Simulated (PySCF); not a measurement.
# Solver options tried on AlS

Aim: find out which solver settings change the answer for AlS.

Computed with PySCF 2.14.0. Level: method and basis as typed in the scripts.

**1. Starting geometry**

AlS: 2 atoms, charge 0, spin multiplicity 2.

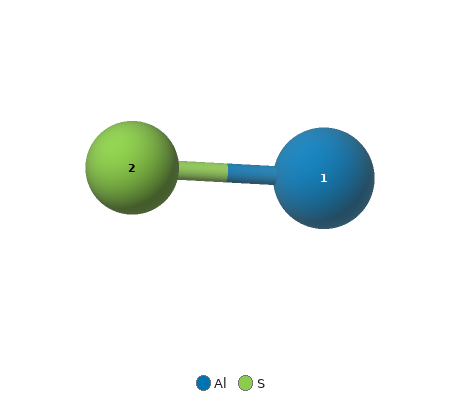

Start geometry, drawn with aluminium blue, sulfur green; atoms are numbered from 1 in the order of the file.

**2. The base run**

input.py

```python
from pyscf import gto, dft, tdscf

mol = gto.M(
    atom='Al 0 0 0; S 0 0 2.06',
    basis='crenbl',
    ecp={'Al': 'crenbl', 'S': 'crenbl'},
    charge=0,
    spin=1,
    symmetry=True,
    verbose=4,
)
mf = dft.UKS(mol, xc='pw6b95')
mf.kernel()
td = tdscf.TDA(mf)
td.nstates = 6
td.kernel()
td.analyze(verbose=3)
mf.dip_moment()
print('orbital energies (hartree):', [e[max(0, n-3):n+3].round(4) for e, n in zip(mf.mo_energy, mol.nelec)])
```

On the command line:

```console
> OMP_NUM_THREADS=1 python input.py
```

The log of this run is left out.

It gives: E(SCF) = -12.131455 Eh, 10 cycles, ⟨S²⟩ = 0.756, μ = 4.06 D, excitations 0.88, 0.88, 3.17, 3.78, 3.78 eV.

The bond length is a typed value, not an optimised one.

**3. Damping 0.5**

Run 1 changes damping: none → 0.5.

input.py, as its differences from that of step 2:

```diff
@@ -12,2 +12,4 @@
 mf = dft.UKS(mol, xc='pw6b95')
+mf.damp = 0.5
+mf.diis_start_cycle = 8
 mf.kernel()
```

On the command line:

```console
> OMP_NUM_THREADS=1 python input.py
```

Output:

```text
[lines on the frontier levels of each cycle are left out]
PySCF version 2.14.0

[INPUT] verbose = 4
[INPUT] num. atoms = 2
[INPUT] num. electrons = 9
[INPUT] charge = 0
[INPUT] spin (= nelec alpha-beta = 2S) = 1
[INPUT] symmetry True subgroup None
[INPUT] Mole.unit = angstrom
[INPUT] Symbol           X                Y                Z      unit          X                Y                Z       unit  Magmom
[INPUT]  1 Al     0.000000000000   0.000000000000   0.000000000000 AA    0.000000000000   0.000000000000   0.000000000000 Bohr   0.0
[INPUT]  2 S      0.000000000000   0.000000000000   2.060000000000 AA    0.000000000000   0.000000000000   3.892835816604 Bohr   0.0

nuclear repulsion = 4.62387854201942
point group symmetry = Coov
symmetry origin: [0.         0.         2.14777149]
symmetry axis x: [1. 0. 0.]
symmetry axis y: [0. 1. 0.]
symmetry axis z: [0. 0. 1.]
num. orbitals of irrep A1 = 16
num. orbitals of irrep E1x = 8
num. orbitals of irrep E1y = 8
number of shells = 16
number of NR pGTOs = 32
number of NR cGTOs = 32
basis = crenbl
ecp = {'Al': 'crenbl', 'S': 'crenbl'}

******** <class 'pyscf.dft.uks_symm.SymAdaptedUKS'> ********
method = SymAdaptedUKS
initial guess = minao
damping factor = 0.5
level_shift factor = 0
DIIS = <class 'pyscf.scf.diis.CDIIS'>
diis_start_cycle = 8
diis_space = 8
diis_damp = 0
SCF conv_tol = 1e-09
SCF conv_tol_grad = None
SCF max_cycles = 50
direct_scf = True
direct_scf_tol = 1e-13
number electrons alpha = 5  beta = 4
XC library pyscf.dft.libxc version 7.0.0
    S. Lehtola, C. Steigemann, M. J.T. Oliveira, and M. A.L. Marques.,  SoftwareX 7, 1–5 (2018)
XC functionals = pw6b95
    Y. Zhao and D. G. Truhlar.,  J. Phys. Chem. A 109, 5656 (2005)
radial grids:
    Treutler-Ahlrichs [JCP 102, 346 (1995); DOI:10.1063/1.469408] (M4) radial grids

becke partition: Becke, JCP 88, 2547 (1988); DOI:10.1063/1.454033
pruning grids: <function nwchem_prune>
grids dens level: 3
symmetrized grids: True
atomic radii adjust function: <function treutler_atomic_radii_adjust>
small_rho_cutoff = 0
Freeze 0 electrons in irreps []
    9 free electrons in irreps A1 E1x E1y
Set gradient conv threshold to 3.16228e-05
tot grids = 38064
init E= -0.211021582318781

cycle= 1 E= -11.9985129797096  delta_E= -11.8  |g|= 0.346  |ddm|= 1.64
cycle= 2 E= -12.0751253194189  delta_E= -0.0766  |g|= 0.259  |ddm|= 0.838
cycle= 3 E= -12.10293906785  delta_E= -0.0278  |g|= 0.168  |ddm|= 0.522
cycle= 4 E= -12.1196642566402  delta_E= -0.0167  |g|= 0.116  |ddm|= 0.38
cycle= 5 E= -12.126139953964  delta_E= -0.00648  |g|= 0.0744  |ddm|= 0.236
cycle= 6 E= -12.1293029620914  delta_E= -0.00316  |g|= 0.0489  |ddm|= 0.162
cycle= 7 E= -12.1305464094532  delta_E= -0.00124  |g|= 0.0311  |ddm|=  0.1
cycle= 8 E= -12.1263810607525  delta_E= 0.00417  |g|= 0.0748  |ddm|= 0.136
cycle= 9 E= -12.1100525470563  delta_E= 0.0163  |g|= 0.15  |ddm|= 0.297
cycle= 10 E= -12.1314534632566  delta_E= -0.0214  |g|= 0.00101  |ddm|= 0.203
cycle= 11 E= -12.1314542937415  delta_E= -8.3e-07  |g|= 0.000729  |ddm|= 0.00453
cycle= 12 E= -12.1314549059743  delta_E= -6.12e-07  |g|= 0.000106  |ddm|= 0.00132
cycle= 13 E= -12.1314549298525  delta_E= -2.39e-08  |g|= 3.04e-05  |ddm|= 0.000374
cycle= 14 E= -12.1314549355746  delta_E= -5.72e-09  |g|= 1.88e-05  |ddm|= 0.000229
cycle= 15 E= -12.1314549364936  delta_E= -9.19e-10  |g|= 1.23e-06  |ddm|= 9.22e-05
Extra cycle  E= -12.1314549364933  delta_E= 2.84e-13  |g|= 2.07e-06  |ddm|= 4.81e-06
converged SCF energy = -12.1314549364933  <S^2> = 0.75573808  2S+1 = 2.0057299

******** <class 'pyscf.tdscf.uks.TDA'> for <class 'pyscf.dft.uks_symm.SymAdaptedUKS'> ********
nstates = 6
deg_eia_thresh = 1.000e-03
wfnsym = None
conv_tol = 1e-05
eigh lindep = 1e-12
eigh level_shift = 0
eigh max_cycle = 100

Excitation energies (eV)
[0.88420042 0.88420042 3.16930373 3.77713582 3.77714937 3.78580191]

** Excitation energies and oscillator strengths **
Excited State   1:  E1y      0.88420 eV   1402.22 nm  f=0.0032
Excited State   2:  E1x      0.88420 eV   1402.22 nm  f=0.0032
Excited State   3:   A1      3.16930 eV    391.20 nm  f=0.0163
Excited State   4:  ???      3.77714 eV    328.25 nm  f=0.0000
Excited State   5:   A1      3.77715 eV    328.25 nm  f=0.0000
Excited State   6:   A1      3.78580 eV    327.50 nm  f=0.0143
Dipole moment(X, Y, Z, Debye):  0.00000,  0.00000, -4.05987
orbital energies (hartree): [array([-0.2726, -0.2687, -0.2687, -0.0606, -0.0606,  0.0302]), array([-0.349 , -0.2637, -0.2637, -0.1627, -0.0456, -0.0456])]
```

Run time: 26 s. Hardware: 1 thread of Arm Neoverse V2, shared host.

Result: E(SCF) = -12.131455 Eh (no change), 15 cycles, ⟨S²⟩ = 0.756, μ = 4.06 D, excitations 0.88, 0.88, 3.17, 3.78, 3.78 eV.

The script also starts DIIS later, which adds to the count of cycles.

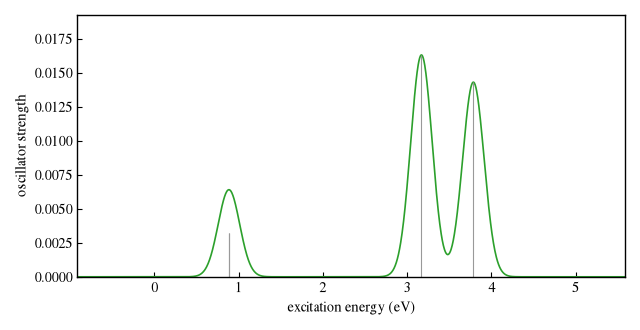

The absorption lines that the run found. Lines are broadened to a width of 0.30 eV (Gaussian).

**4. Convergence threshold 1e-13 hartree**

Run 2 changes convergence threshold: default → 1e-13 hartree.

input.py, as its differences from that of step 2:

```diff
@@ -12,2 +12,3 @@
 mf = dft.UKS(mol, xc='pw6b95')
+mf.conv_tol = 1e-13
 mf.kernel()
```

On the command line:

```console
> OMP_NUM_THREADS=1 python input.py
```

Output (excerpt; [...] marks lines left out):

```text
[lines on the frontier levels of each cycle are left out]
[... 31 set-up lines left out, the same as in an earlier log ...]
damping factor = 0
[... 2 set-up lines left out, the same as in an earlier log ...]
diis_start_cycle = 1
[... 2 set-up lines left out, the same as in an earlier log ...]
SCF conv_tol = 1e-13
[... 20 set-up lines left out, the same as in an earlier log ...]
Set gradient conv threshold to 3.16228e-07
[... 1 set-up line left out, the same as in an earlier log ...]
init E= -0.211021582318781

cycle= 1 E= -11.9985129797096  delta_E= -11.8  |g|= 0.346  |ddm|= 1.64
cycle= 2 E= -10.6477657658509  delta_E= 1.35  |g|= 1.21  |ddm|= 1.77
cycle= 3 E= -12.1290993377003  delta_E= -1.48  |g|= 0.0537  |ddm|= 1.32
cycle= 4 E= -12.1309155828959  delta_E= -0.00182  |g|= 0.022  |ddm|= 0.0881
cycle= 5 E= -12.1314350334099  delta_E= -0.000519  |g|= 0.00402  |ddm|= 0.0307
cycle= 6 E= -12.1314535719662  delta_E= -1.85e-05  |g|= 0.000512  |ddm|= 0.00762
cycle= 7 E= -12.1314544832457  delta_E= -9.11e-07  |g|= 0.000264  |ddm|= 0.00181
cycle= 8 E= -12.1314549113485  delta_E= -4.28e-07  |g|= 0.000126  |ddm|= 0.002
cycle= 9 E= -12.1314549362846  delta_E= -2.49e-08  |g|= 1.04e-05  |ddm|= 0.000392
cycle= 10 E= -12.1314549364935  delta_E= -2.09e-10  |g|= 1.57e-06  |ddm|= 4.38e-05
cycle= 11 E= -12.1314549364981  delta_E= -4.64e-12  |g|= 1.59e-07  |ddm|= 5.81e-06
cycle= 12 E= -12.1314549364982  delta_E= -8.53e-14  |g|= 8.38e-09  |ddm|= 1.08e-06
Extra cycle  E= -12.1314549364982  delta_E=    0  |g|= 1.3e-08  |ddm|= 3.4e-08
converged SCF energy = -12.1314549364982  <S^2> = 0.75573779  2S+1 = 2.0057296

******** <class 'pyscf.tdscf.uks.TDA'> for <class 'pyscf.dft.uks_symm.SymAdaptedUKS'> ********
nstates = 6
deg_eia_thresh = 1.000e-03
wfnsym = None
conv_tol = 1e-05
eigh lindep = 1e-12
eigh level_shift = 0
eigh max_cycle = 100

Excitation energies (eV)
[0.8842028  0.8842028  3.1693167  3.77715144 3.77716499 3.78580657]

** Excitation energies and oscillator strengths **
Excited State   1:  E1x      0.88420 eV   1402.21 nm  f=0.0032
Excited State   2:  E1y      0.88420 eV   1402.21 nm  f=0.0032
Excited State   3:   A1      3.16932 eV    391.20 nm  f=0.0163
Excited State   4:  ???      3.77715 eV    328.25 nm  f=0.0000
Excited State   5:   A1      3.77716 eV    328.25 nm  f=0.0000
Excited State   6:   A1      3.78581 eV    327.50 nm  f=0.0143
Dipole moment(X, Y, Z, Debye):  0.00000,  0.00000, -4.05991
orbital energies (hartree): [array([-0.2726, -0.2687, -0.2687, -0.0606, -0.0606,  0.0302]), array([-0.349 , -0.2637, -0.2637, -0.1627, -0.0456, -0.0456])]
```

Wall time 26 s (1 thread of Arm Neoverse V2, shared host).

Result: E(SCF) = -12.131455 Eh (no change), 12 cycles, ⟨S²⟩ = 0.756, μ = 4.06 D, excitations 0.88, 0.88, 3.17, 3.78, 3.78 eV.

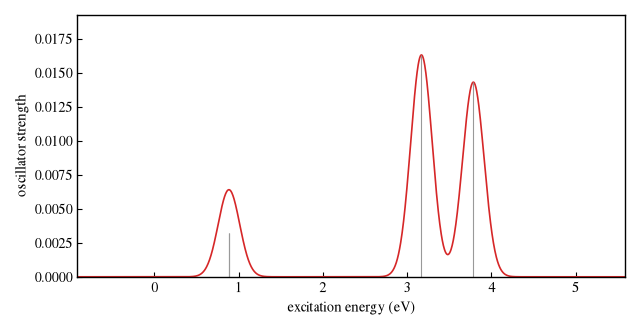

The absorption lines that the run found. Lines are broadened to a width of 0.30 eV (Gaussian).

**5. All runs together**

```csv
run,E(SCF) (hartree),from base (eV),cycles,"gap, α spin (eV)",SCF dipole (D),after the SCF
base,-12.131455,0,10,5.66,4.06,lowest root found 0.88 eV
damping 0.5,-12.131455,0.0000,15,5.66,4.06,lowest root found 0.88 eV
convergence threshold 1e-13 hartree,-12.131455,0.0000,12,5.66,4.06,lowest root found 0.88 eV
```

Wall time on 1 thread of Arm Neoverse V2, shared host, start-up included: base 26 s; damping 0.5 26 s; convergence threshold 1e-13 hartree 26 s.

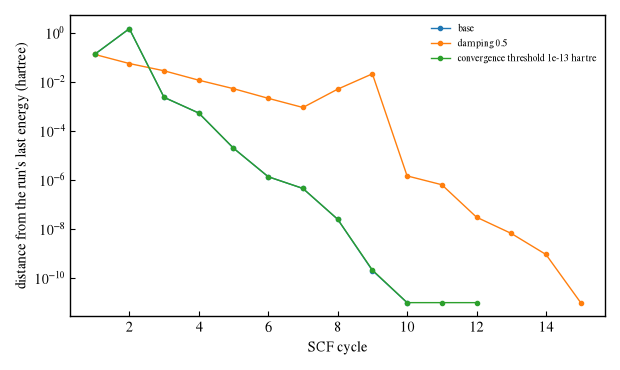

Convergence of the SCF energy, run by run.

What this shows: The SCF energy stays the same, to the digits that matter, with damping 0.5 or convergence threshold 1e-13 hartree. The base needs 10 cycles and the run with damping 0.5 needs 15.
